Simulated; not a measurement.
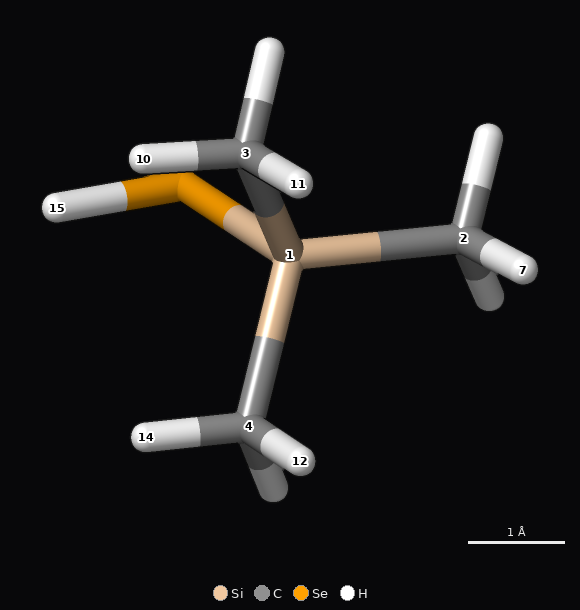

Figure 1. The structure (stick view, seen at a tilt; atoms are numbered from 1 in the order of the input). Bond lengths as drawn: C–H 1.09 Å, C–Si 1.87 Å, H–Se 1.47 Å and Se–Si 2.30 Å.

# Single-point calculation, with input and output: C3H10SeSi

System: C3H10SeSi.
Method: RKS B3LYP-D4/def2-TZVPP.

The geometry comes from this level: PBE0-D4/def2-TZVP.

### Input file
```yaml
crystal:
  periodic: [false, false, false]
  atoms:
    - {symbol: Si, position_ang: [-0.122963, 0.216411, -0.306928]}
    - {symbol: C, position_ang: [0.484872, 1.390719, 1.013346]}
    - {symbol: C, position_ang: [0.864788, -1.370104, -0.303724]}
    - {symbol: C, position_ang: [-0.057656, 1.012679, -1.996459]}
    - {symbol: Se, position_ang: [-2.306566, -0.217869, 0.273526]}
    - {symbol: H, position_ang: [0.432983, 0.933652, 2.004104]}
    - {symbol: H, position_ang: [1.526645, 1.663969, 0.821993]}
    - {symbol: H, position_ang: [-0.106637, 2.308940, 1.028937]}
    - {symbol: H, position_ang: [0.828838, -1.849517, 0.676622]}
    - {symbol: H, position_ang: [0.474470, -2.077576, -1.039271]}
    - {symbol: H, position_ang: [1.911697, -1.169462, -0.552016]}
    - {symbol: H, position_ang: [0.976176, 1.246497, -2.269385]}
    - {symbol: H, position_ang: [-0.636308, 1.938491, -2.013376]}
    - {symbol: H, position_ang: [-0.464792, 0.346759, -2.761093]}
    - {symbol: H, position_ang: [-2.522866, -1.119977, -0.865178]}
basis:
  gaussian: {orbitals: def2-TZVPP}
hamiltonian: {xc: {name: B3LYP}, dispersion: d4}
```

Hardware: 5 CPU threads, shared host.

Command:
```bash
dft run in.yaml --threads 5 --pin off --events-out ev --progress --plain --max-ram 66560MiB --backend cuda --devices 0, --max-vram 37GiB
```

### The program's output
```
Functional definition: B3LYP
  name "B3LYP"
  cite "Stephens, Devlin, Chabalowski & Frisch, J. Phys. Chem. 98, 11623 (1994) doi:10.1021/j100096a001"
  cite "Becke, Phys. Rev. A 38, 3098 (1988) doi:10.1103/PhysRevA.38.3098"
  cite "Lee, Yang & Parr, Phys. Rev. B 37, 785 (1988) doi:10.1103/PhysRevB.37.785"
  cite "Vosko, Wilk & Nusair, Can. J. Phys. 58, 1200 (1980) doi:10.1139/p80-159"
  parameter a0 = 0.2
  parameter ax = 0.72
  parameter ac = 0.81
  exchange = (1 - a0 - ax)*slater_x + ax*b88_x + a0*exact_x
  correlation = (1 - ac)*vwn_rpa_c + ac*lyp_c
1830 factors; their error is unknown
mean field evaluation 1: about -76489.6307 eV, gradient 8.8e1 eV
mean field evaluation 2: about -76479.9095 eV, gradient 9.9e1 eV
mean field evaluation 4: about -76506.4718 eV, gradient 6.0e0 eV
mean field evaluation 8: about -76506.5563 eV, gradient 6.6e-2 eV
mean field evaluation 16: about -76506.8770 eV, gradient 1.5e-4 eV
mean field -76506.87700308 eV, -2811.5758716395 hartree, gradient 2.0e-5 eV, S^2 0.000000; 0 other end points of the search recorded, 0 dependent functions left out
reference -76506.87732336 eV, -2811.5758834095 hartree; 38, 38 occupied and 285, 285 virtual orbitals, 1830 factors
Total energy: -76507.47912619 eV, -2811.5979992557 hartree
```

### Results in brief

- outcome: converged
- total energy: −76507.4791 eV
- mean-field energy: −76506.8773 eV
- dispersion energy: −0.6018 eV
- SCF solution under orbital rotations: stable
- wall time: 8 s (CPU time 3 s; the host was busy)
- peak memory: 0.85 GiB

Hardware: one NVIDIA H100 GPU, with 5 threads of AMD EPYC 7R13. The machine and GPU were shared with other jobs. The program was a development build.
